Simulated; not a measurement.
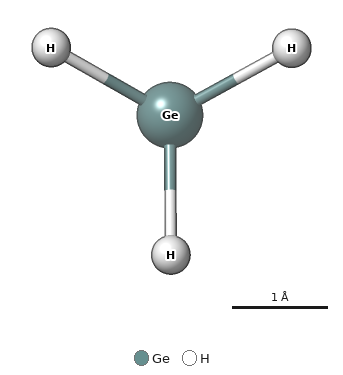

Fig. 1: The starting structure (ball-and-stick view, seen on its broad side). Sticks mark near contacts.

Run report: GeH₃, geometry relaxation

GeH₃, multiplicity 2, computed with UKS PBE0-D4/def2-TZVP.

## The input
```yaml
crystal:
  periodic: [false, false, false]
  atoms:
    - {symbol: Ge, position_ang: [1.264782, 1.225860, -0.723850]}
    - {symbol: H, position_ang: [1.673029, 2.571257, -1.383752]}
    - {symbol: H, position_ang: [1.969195, 1.094882, 0.638631]}
    - {symbol: H, position_ang: [1.656401, 0.064699, -1.655541]}
basis:
  gaussian: {orbitals: def2-TZVP}
magnetization: {spin_polarized: true, initial_magnetization: 1}
hamiltonian: {xc: pbe0, dispersion: d4}
relax: {f_tol: 0.005, max_steps: 200}
```

Launch command:
```bash
dft run in.yaml --threads 8 --pin off --events-out ev --progress --plain --max-ram 19148MiB
```

## What the program printed
```
Functional definition: PBE0
  name "PBE0"
  cite "Adamo & Barone, J. Chem. Phys. 110, 6158 (1999) doi:10.1063/1.478522"
  cite "Perdew, Burke & Ernzerhof, Phys. Rev. Lett. 77, 3865 (1996) doi:10.1103/PhysRevLett.77.3865"
  parent pbe
  parameter a = 0.25
  parameter kappa = 0.804
  parameter beta = 0.06672455060314922
  exchange = (1 - a)*pbe_x(kappa = kappa, mu = beta*pi^2/3) + a*exact_x
  correlation = pbe_c(beta = beta)
533 factors; their error is unknown
mean field evaluation 1: about -56557.7030 eV, gradient 1.1e1 eV
mean field evaluation 2: about -56557.8948 eV, gradient 9.8e0 eV
mean field evaluation 4: about -56558.0360 eV, gradient 2.4e-1 eV
mean field evaluation 8: about -56558.3092 eV, gradient 5.9e-3 eV
mean field -56558.30923348 eV, -2078.4795277316 hartree, gradient 7.8e-5 eV, S^2 0.752019; 0 other end points of the search recorded, 0 dependent functions left out
the calculation of the forces begins
reference -56558.30925669 eV, -2078.4795285845 hartree; 18, 17 occupied and 48, 49 virtual orbitals, 533 factors
relax step   1: F+E_penalty+E_count = -56558.33638596 eV  Δ(F+E_penalty+E_count) = +0.000e0 eV  max|allowed force component| = 2.374e-1 eV/Å  Δτ_max = 0.0000 Å  (23 SCF iters, accepted)
these checks for a lower state are left out or cut short: starts, cluster_reference, orbital_swaps, neighbouring_geometries, increment
533 factors; their error is unknown
mean field evaluation 16: about -56558.3145 eV, gradient 7.2e-2 eV
mean field -56558.31447924 eV, -2078.4797205096 hartree, gradient 3.4e-5 eV, S^2 0.752161; 0 other end points of the search recorded, 0 dependent functions left out
the calculation of the forces begins
reference -56558.31450251 eV, -2078.4797213647 hartree; 18, 17 occupied and 48, 49 virtual orbitals, 533 factors
relax step   2: F+E_penalty+E_count = -56558.34159354 eV  Δ(F+E_penalty+E_count) = -5.208e-3 eV  max|allowed force component| = 8.116e-2 eV/Å  Δτ_max = 0.0365 Å  (26 SCF iters, accepted)
these checks for a lower state are left out or cut short: starts, cluster_reference, orbital_swaps, neighbouring_geometries, increment
533 factors; their error is unknown
mean field -56558.31489629 eV, -2078.4797358360 hartree, gradient 3.5e-5 eV, S^2 0.752129; 0 other end points of the search recorded, 0 dependent functions left out
the calculation of the forces begins
reference -56558.31491955 eV, -2078.4797366907 hartree; 18, 17 occupied and 48, 49 virtual orbitals, 533 factors
relax step   3: F+E_penalty+E_count = -56558.34201798 eV  Δ(F+E_penalty+E_count) = -4.244e-4 eV  max|allowed force component| = 4.043e-2 eV/Å  Δτ_max = 0.0071 Å  (25 SCF iters, accepted)
these checks for a lower state are left out or cut short: starts, cluster_reference, orbital_swaps, neighbouring_geometries, increment
533 factors; their error is unknown
mean field -56558.31508226 eV, -2078.4797426700 hartree, gradient 7.2e-5 eV, S^2 0.752136; 0 other end points of the search recorded, 0 dependent functions left out
the calculation of the forces begins
reference -56558.31510551 eV, -2078.4797435245 hartree; 18, 17 occupied and 48, 49 virtual orbitals, 533 factors
relax step   4: F+E_penalty+E_count = -56558.34220302 eV  Δ(F+E_penalty+E_count) = -1.850e-4 eV  max|allowed force component| = 4.890e-3 eV/Å  Δτ_max = 0.0023 Å  (20 SCF iters, accepted)
533 factors; their error is unknown
mean field evaluation 32: about -56558.0375 eV, gradient 1.3e0 eV
```

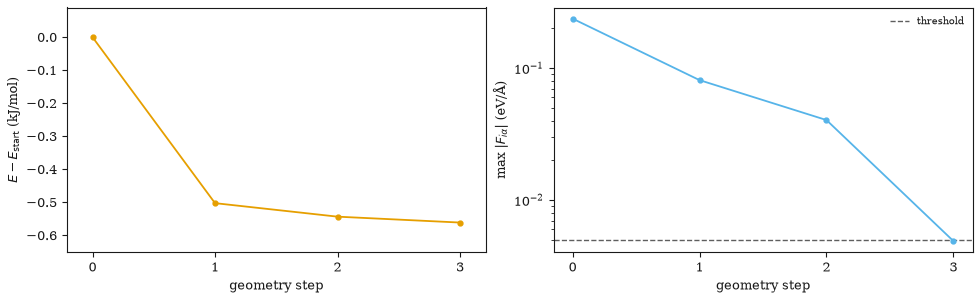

Fig. 2: Progress of the relaxation, step by step (the first geometry is step 0 here and step 1 in the log).

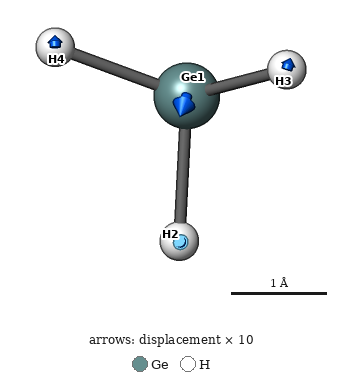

Fig. 3: The starting structure with the displacements as blue arrows, magnified 10 times (ball-and-stick view, seen at a tilt). The two geometries are laid on each other by the best rigid fit. After 3 geometry steps the energy has fallen by 0.56 kJ/mol. Largest force component: 0.24 eV/Å at the start, 0.0049 eV/Å at the end. The atom that moves furthest after the best rigid fit is Ge1 (0.031 Å). By element the largest moves are Ge 0.031 Å, H 0.015 Å. Among the contacts that change: Ge1–H2 1.553 → 1.539 Å. (Atoms are counted from 1 in the order of the input.)

```
mean field -56558.31508226 eV, -2078.4797426700 hartree, gradient 7.2e-5 eV, S^2 0.752136; 1 other end points of the search recorded, 0 dependent functions left out
the calculation of the forces begins
reference -56558.31510551 eV, -2078.4797435245 hartree; 18, 17 occupied and 48, 49 virtual orbitals, 533 factors
Total energy: -56558.34222627 eV, -2078.4807401943 hartree
Atom 0 at     1.292418     1.235915    -0.732157 Å, force     0.004633    -0.004890     0.001569 eV/Å
Atom 1 at     1.660617     2.579787    -1.385848 Å, force    -0.000208    -0.001092     0.000514 eV/Å
Atom 2 at     1.961875     1.086567     0.645944 Å, force    -0.002647     0.001559    -0.004223 eV/Å
Atom 3 at     1.648497     0.054429    -1.652450 Å, force    -0.001778     0.004422     0.002140 eV/Å
Dipole moment:    -0.007397     0.000123     0.000953 e Å
```

## Trajectory as extended XYZ (Å, eV, eV/Å), 4 frames, from step=1 to step=4
```
4
Properties=species:S:1:pos:R:3:forces:R:3 step=1 energy=-56558.33639
Ge    1.2648    1.2259   -0.7238    0.2170   0.2374  -0.1364
H     1.6730    2.5713   -1.3838   -0.1260  -0.1383   0.0794
H     1.9692    1.0949    0.6386   -0.0428  -0.0408   0.0477
H     1.6564    0.0647   -1.6555   -0.0482  -0.0583   0.0092
4
Properties=species:S:1:pos:R:3:forces:R:3 step=2 energy=-56558.34159
Ge    1.2983    1.2367   -0.7333   -0.0004   0.0188  -0.0084
H     1.6579    2.5872   -1.3888    0.0013  -0.0812   0.0362
H     1.9606    1.0835    0.6502   -0.0052   0.0155  -0.0486
H     1.6466    0.0493   -1.6526    0.0043   0.0468   0.0208
4
Properties=species:S:1:pos:R:3:forces:R:3 step=3 energy=-56558.34202
Ge    1.2914    1.2357   -0.7319    0.0381   0.0011  -0.0057
H     1.6608    2.5819   -1.3868   -0.0100  -0.0404   0.0195
H     1.9625    1.0864    0.6481   -0.0186   0.0049  -0.0399
H     1.6486    0.0527   -1.6539   -0.0096   0.0345   0.0260
4
Properties=species:S:1:pos:R:3:forces:R:3 step=4 energy=-56558.34220
Ge    1.2924    1.2359   -0.7322    0.0046  -0.0049   0.0016
H     1.6606    2.5798   -1.3858   -0.0002  -0.0011   0.0005
H     1.9619    1.0866    0.6459   -0.0026   0.0016  -0.0042
H     1.6485    0.0544   -1.6524   -0.0018   0.0044   0.0021
```

## Summary

- outcome: converged
- total energy: −56558.3422 eV
- mean-field energy: −56558.3151 eV
- dispersion energy: −0.0271 eV
- ⟨S²⟩: 0.752
- SCF solution under orbital rotations: stable
- largest force (length of the vector) at the end: 0.007 eV/Å
- dipole moment: 0.04 D
- hardware: 8 threads of Intel Xeon, 31 GiB of memory available, shared host
- wall time: 0.95 s (CPU time 5.1 s)
- peak memory: 0.43 GiB
